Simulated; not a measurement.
Geometry relaxation of SiH2OF2 (part 1 of 2)

SiH2OF2, computed with RKS PBE0-D4/def2-TZVP.

Figures and captions count atoms from 1; the log counts them from 0 in places.

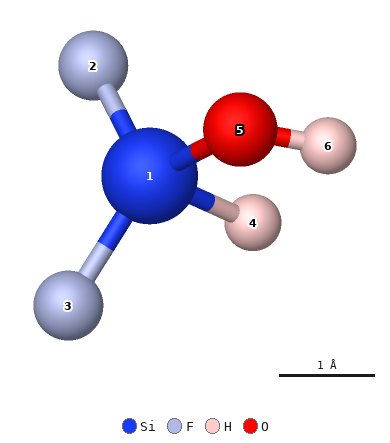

*The input geometry (ball-and-stick view, seen at a tilt; atoms are numbered from 1 in the order of the input).*

Bond lengths as drawn: F–Si 1.60 to 1.61 Å, H–O 0.96 Å, H–Si 1.49 Å and O–Si 1.67 Å.

Summary

| quantity | value |
| --- | --- |
| outcome | converged |
| total energy | −15389.1739 eV |
| mean-field energy | −15389.0993 eV |
| dispersion energy | −0.0746 eV |
| SCF solution under orbital rotations | stable |
| largest force (length of the vector) at the end | 0.004 eV/Å |
| dipole moment | 1.20 D |
| hardware | 4 CPU threads, shared host |
| wall time | 35 s (CPU time 79 s) |
| peak memory | 0.8 GiB |

The input
```yaml
crystal:
  periodic: [false, false, false]
  atoms:
    - {symbol: Si, position_ang: [-1.476407, 0.395289, 0.458930]}
    - {symbol: F, position_ang: [-2.099898, -0.743634, -0.472068]}
    - {symbol: F, position_ang: [-1.240116, 1.821057, -0.252470]}
    - {symbol: H, position_ang: [-2.693901, 0.777027, 1.228337]}
    - {symbol: O, position_ang: [-0.542805, -0.128782, 1.743071]}
    - {symbol: H, position_ang: [-1.036928, -0.034140, 2.561079]}
basis:
  gaussian: {orbitals: def2-TZVP}
hamiltonian: {xc: pbe0, dispersion: d4}
relax: {f_tol: 0.005, max_steps: 200}
```

Launched with:
```bash
dft run in.yaml --threads 4 --pin off --events-out ev --progress --plain --max-ram 46080MiB --backend cpu
```

What the program printed
```
Functional definition: PBE0
  name "PBE0"
  cite "Adamo & Barone, J. Chem. Phys. 110, 6158 (1999) doi:10.1063/1.478522"
  cite "Perdew, Burke & Ernzerhof, Phys. Rev. Lett. 77, 3865 (1996) doi:10.1103/PhysRevLett.77.3865"
  parent pbe
  parameter a = 0.25
  parameter kappa = 0.804
  parameter beta = 0.06672455060314922
  exchange = (1 - a)*pbe_x(kappa = kappa, mu = beta*pi^2/3) + a*exact_x
  correlation = pbe_c(beta = beta)
819 factors; their error is unknown
mean field evaluation 1: about -15382.2705 eV, gradient 6.3e1 eV
mean field evaluation 2: about -15373.7768 eV, gradient 9.6e1 eV
mean field evaluation 4: about -15388.0289 eV, gradient 3.6e0 eV
mean field evaluation 8: about -15388.0486 eV, gradient 1.7e-2 eV
mean field evaluation 16: about -15388.1078 eV, gradient 4.6e-5 eV
mean field -15388.10783042 eV, -565.5025323339 hartree, gradient 4.6e-5 eV, S^2 0.000000; 0 other end points of the search recorded, 0 dependent functions left out
the calculation of the forces begins
reference -15388.10785228 eV, -565.5025331371 hartree; 21, 21 occupied and 121, 121 virtual orbitals, 819 factors
relax step   1: F+E_penalty+E_count = -15388.18150006 eV  Δ(F+E_penalty+E_count) = +0.000e0 eV  max|allowed force component| = 3.093e0 eV/Å  Δτ_max = 0.0000 Å  (27 SCF iters, accepted)
these checks for a lower state are left out or cut short: starts, cluster_reference, orbital_swaps, neighbouring_geometries, increment
819 factors; their error is unknown
mean field -15388.84629151 eV, -565.5296702783 hartree, gradient 9.5e-6 eV, S^2 0.000000; 0 other end points of the search recorded, 0 dependent functions left out
[... from here on the field's lines of each further geometry are left out, up to the last ...]
relax step   2: F+E_penalty+E_count = -15388.92016458 eV  Δ(F+E_penalty+E_count) = -7.387e-1 eV  max|allowed force component| = 1.612e0 eV/Å  Δτ_max = 0.1948 Å  (34 SCF iters, accepted)
relax step   3: F+E_penalty+E_count = -15389.04853010 eV  Δ(F+E_penalty+E_count) = -1.284e-1 eV  max|allowed force component| = 8.712e-1 eV/Å  Δτ_max = 0.0556 Å  (28 SCF iters, accepted)
relax step   4: F+E_penalty+E_count = -15389.09575540 eV  Δ(F+E_penalty+E_count) = -4.723e-2 eV  max|allowed force component| = 3.836e-1 eV/Å  Δτ_max = 0.0453 Å  (30 SCF iters, accepted)
relax step   5: F+E_penalty+E_count = -15389.11544839 eV  Δ(F+E_penalty+E_count) = -1.969e-2 eV  max|allowed force component| = 2.278e-1 eV/Å  Δτ_max = 0.2000 Å  (35 SCF iters, accepted)
relax step   6: F+E_penalty+E_count = -15389.11573130 eV  Δ(F+E_penalty+E_count) = -2.829e-4 eV  max|allowed force component| = 6.929e-1 eV/Å  Δτ_max = 0.0321 Å  (30 SCF iters, accepted)
relax step   7: F+E_penalty+E_count = -15389.12748254 eV  Δ(F+E_penalty+E_count) = -1.175e-2 eV  max|allowed force component| = 7.466e-2 eV/Å  Δτ_max = 0.1031 Å  (28 SCF iters, accepted)
relax step   8: F+E_penalty+E_count = -15389.12463523 eV  Δ(F+E_penalty+E_count) = +2.847e-3 eV  max|allowed force component| = 4.576e-1 eV/Å  Δτ_max = 0.0662 Å  (29 SCF iters, rejected (line search))
relax step   9: F+E_penalty+E_count = -15389.12943417 eV  Δ(F+E_penalty+E_count) = -1.952e-3 eV  max|allowed force component| = 5.297e-2 eV/Å  Δτ_max = 0.0330 Å  (30 SCF iters, accepted)
relax step  10: F+E_penalty+E_count = -15389.12796044 eV  Δ(F+E_penalty+E_count) = +1.474e-3 eV  max|allowed force component| = 6.029e-1 eV/Å  Δτ_max = 0.0959 Å  (29 SCF iters, rejected (line search))
relax step  11: F+E_penalty+E_count = -15389.13171732 eV  Δ(F+E_penalty+E_count) = -2.283e-3 eV  max|allowed force component| = 4.036e-2 eV/Å  Δτ_max = 0.0479 Å  (29 SCF iters, accepted)
relax step  12: F+E_penalty+E_count = -15389.13303432 eV  Δ(F+E_penalty+E_count) = -1.317e-3 eV  max|allowed force component| = 7.029e-2 eV/Å  Δτ_max = 0.0500 Å  (29 SCF iters, accepted)
relax step  13: F+E_penalty+E_count = -15389.13464372 eV  Δ(F+E_penalty+E_count) = -1.609e-3 eV  max|allowed force component| = 6.432e-2 eV/Å  Δτ_max = 0.0750 Å  (29 SCF iters, accepted)
relax step  14: F+E_penalty+E_count = -15389.13545330 eV  Δ(F+E_penalty+E_count) = -8.096e-4 eV  max|allowed force component| = 2.334e-2 eV/Å  Δτ_max = 0.0480 Å  (29 SCF iters, accepted)
relax step  15: F+E_penalty+E_count = -15389.13572315 eV  Δ(F+E_penalty+E_count) = -2.698e-4 eV  max|allowed force component| = 6.059e-3 eV/Å  Δτ_max = 0.0348 Å  (28 SCF iters, accepted)
relax step  16: F+E_penalty+E_count = -15389.13015268 eV  Δ(F+E_penalty+E_count) = +5.570e-3 eV  max|allowed force component| = 4.909e-1 eV/Å  Δτ_max = 0.0870 Å  (29 SCF iters, rejected (line search))
relax step  17: F+E_penalty+E_count = -15389.13606565 eV  Δ(F+E_penalty+E_count) = -3.425e-4 eV  max|allowed force component| = 9.631e-3 eV/Å  Δτ_max = 0.0435 Å  (29 SCF iters, accepted)
relax step  18: F+E_penalty+E_count = -15389.13612105 eV  Δ(F+E_penalty+E_count) = -5.540e-5 eV  max|allowed force component| = 2.682e-2 eV/Å  Δτ_max = 0.0069 Å  (31 SCF iters, accepted)
relax step  19: F+E_penalty+E_count = -15389.13828025 eV  Δ(F+E_penalty+E_count) = -2.159e-3 eV  max|allowed force component| = 2.101e-1 eV/Å  Δτ_max = 0.1174 Å  (28 SCF iters, accepted)
relax step  20: F+E_penalty+E_count = -15389.13983566 eV  Δ(F+E_penalty+E_count) = -1.555e-3 eV  max|allowed force component| = 7.101e-2 eV/Å  Δτ_max = 0.0202 Å  (30 SCF iters, accepted)
relax step  21: F+E_penalty+E_count = -15389.14071554 eV  Δ(F+E_penalty+E_count) = -8.799e-4 eV  max|allowed force component| = 1.907e-1 eV/Å  Δτ_max = 0.0290 Å  (30 SCF iters, accepted)
relax step  22: F+E_penalty+E_count = -15389.15745465 eV  Δ(F+E_penalty+E_count) = -1.674e-2 eV  max|allowed force component| = 2.209e-1 eV/Å  Δτ_max = 0.2000 Å  (34 SCF iters, accepted)
relax step  23: F+E_penalty+E_count = -15389.16944437 eV  Δ(F+E_penalty+E_count) = -1.199e-2 eV  max|allowed force component| = 2.823e-1 eV/Å  Δτ_max = 0.1850 Å  (35 SCF iters, accepted)
relax step  24: F+E_penalty+E_count = -15389.17359178 eV  Δ(F+E_penalty+E_count) = -4.147e-3 eV  max|allowed force component| = 5.599e-2 eV/Å  Δτ_max = 0.0476 Å  (29 SCF iters, accepted)
relax step  25: F+E_penalty+E_count = -15389.17382323 eV  Δ(F+E_penalty+E_count) = -2.315e-4 eV  max|allowed force component| = 1.547e-2 eV/Å  Δτ_max = 0.0189 Å  (30 SCF iters, accepted)
the calculation of the forces begins
reference -15389.09931880 eV, -565.5389688598 hartree; 21, 21 occupied and 121, 121 virtual orbitals, 819 factors
relax step  26: F+E_penalty+E_count = -15389.17386292 eV  Δ(F+E_penalty+E_count) = -3.969e-5 eV  max|allowed force component| = 2.613e-3 eV/Å  Δτ_max = 0.0061 Å  (31 SCF iters, accepted)
```

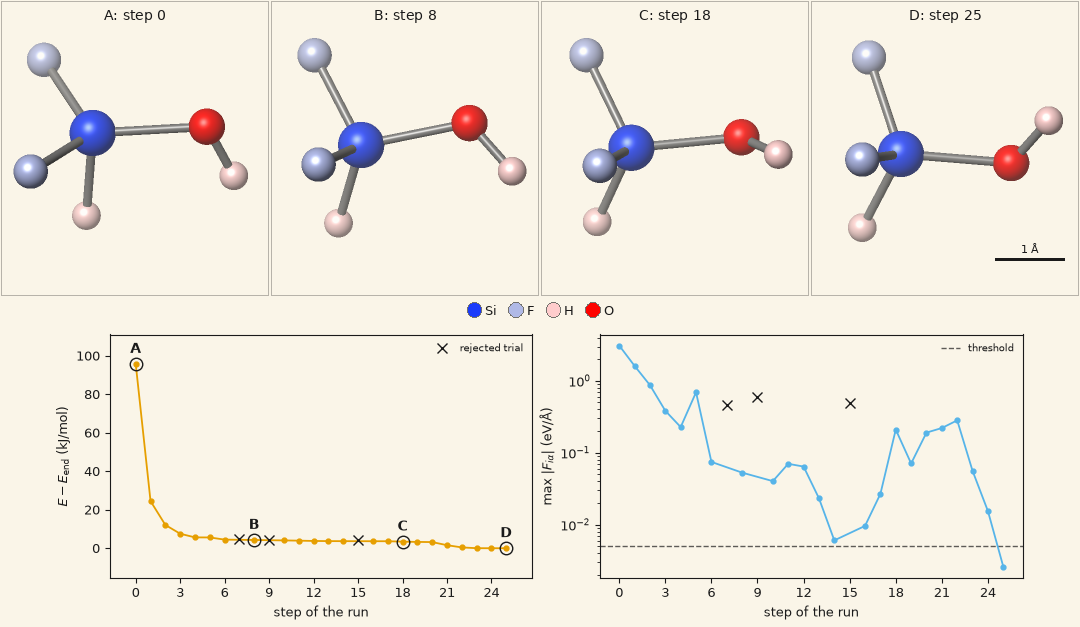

*Frames of the relaxation (ball-and-stick view, seen at a tilt) above the curves, on which the letters mark them (the first geometry is step 0 here and step 1 in the log).*

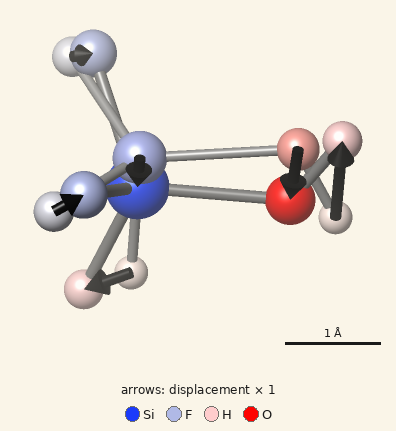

*Start (faint) and end (solid) with the displacements as black arrows, at true length (ball-and-stick view, seen at a tilt). The two geometries are laid on each other by the best rigid fit.*

H6 moves most after the best rigid fit: 1.02 Å. By element the largest moves are H 1.02 Å, O 0.65 Å, Si 0.39 Å, F 0.36 Å. Distances before and after: Si1–O5 1.672 → 1.614 Å, Si1–H4 1.490 → 1.463 Å, Si1–F3 1.611 → 1.584 Å, Si1–F2 1.598 → 1.584 Å. Among the angles that change: F3–Si1–H4 97.0° → 110.2°, Si1–O5–H6 109.6° → 120.8°, F3–Si1–O5 122.3° → 111.2°. After 25 geometry steps the energy has fallen by 95.7 kJ/mol. The largest force component goes from 3.1 to 0.0026 eV/Å. The line search rejected the trial steps at points 7, 9, 15 (counted from 0) and went back. (Atoms are counted from 1 in the order of the input.)

```
819 factors; their error is unknown
mean field -15389.09929576 eV, -565.5389680130 hartree, gradient 4.5e-5 eV, S^2 0.000000; 1 other end points of the search recorded, 0 dependent functions left out
the calculation of the forces begins
reference -15389.09931880 eV, -565.5389688598 hartree; 21, 21 occupied and 121, 121 virtual orbitals, 819 factors
Total energy: -15389.17388597 eV, -565.5417091525 hartree
Atom 0 at    -1.810515     0.462783     0.655892 Å, force     0.002576    -0.001343     0.002387 eV/Å
Atom 1 at    -1.695055    -0.677053    -0.437959 Å, force    -0.000555    -0.000061    -0.000395 eV/Å
Atom 2 at    -1.100182     1.729892     0.024236 Å, force    -0.000542     0.000817    -0.000488 eV/Å
Atom 3 at    -3.216396     0.757069     0.931213 Å, force    -0.002613     0.000840    -0.001273 eV/Å
Atom 4 at    -1.098917     0.022172     2.035978 Å, force    -0.001422     0.000956    -0.000895 eV/Å
Atom 5 at    -0.168991    -0.208047     2.057518 Å, force     0.002556    -0.001209     0.000664 eV/Å
Dipole moment:     0.140772    -0.070635     0.193371 e Å
```

Trajectory as extended XYZ (Å, eV, eV/Å), 26 frames, from step=1 to step=26
```
6
Properties=species:S:1:pos:R:3:forces:R:3 step=1 energy=-15388.18150
Si   -1.4764    0.3953    0.4589   -3.0934   0.8571   2.8420
F    -2.0999   -0.7436   -0.4721    1.5434   0.4428  -0.2663
F    -1.2401    1.8211   -0.2525    1.1233  -1.5700  -0.1979
H    -2.6939    0.7770    1.2283   -0.0233  -0.0131  -0.1442
O    -0.5428   -0.1288    1.7431    0.5271   0.1992  -2.1302
H    -1.0369   -0.0341    2.5611   -0.0771   0.0840  -0.1034
6
Properties=species:S:1:pos:R:3:forces:R:3 step=2 energy=-15388.92016
Si   -1.6381    0.4392    0.5584    0.7765  -0.1967  -0.7172
F    -1.9848   -0.7383   -0.4990    0.4887   1.1621   0.8235
F    -1.1323    1.7431   -0.2822   -0.3034  -1.6123   0.8749
H    -2.8513    0.8215    1.2694   -0.2625   0.0834   0.0101
O    -0.5331   -0.1224    1.6740   -1.1072   0.6724  -0.8049
H    -0.9504   -0.0563    2.5462    0.4079  -0.1090  -0.1864
6
Properties=species:S:1:pos:R:3:forces:R:3 step=3 energy=-15389.04853
Si   -1.6600    0.4391    0.5725    0.5866  -0.1708  -0.4430
F    -1.9632   -0.7132   -0.4908    0.1551   0.5434   0.4070
F    -1.1149    1.6964   -0.2574   -0.1783  -0.7347   0.4568
H    -2.8995    0.8331    1.2539   -0.0418  -0.0034  -0.0155
O    -0.5414   -0.1141    1.6496   -0.8712   0.4799  -0.3721
H    -0.9110   -0.0545    2.5391    0.3496  -0.1144  -0.0333
6
Properties=species:S:1:pos:R:3:forces:R:3 step=4 energy=-15389.09576
Si   -1.6739    0.4374    0.5768    0.0932  -0.1082  -0.0090
F    -1.9543   -0.6919   -0.4866   -0.0651  -0.0675  -0.0623
F    -1.1005    1.6605   -0.2339    0.0563   0.1275  -0.0424
H    -2.9288    0.8345    1.2365    0.0251  -0.0208  -0.0161
O    -0.5617   -0.1015    1.6317   -0.3836   0.1657   0.1843
H    -0.8708   -0.0522    2.5424    0.2742  -0.0967  -0.0545
```

Hardware: 4 threads of AMD EPYC 7R13. The machine was shared, and the program was a development build.
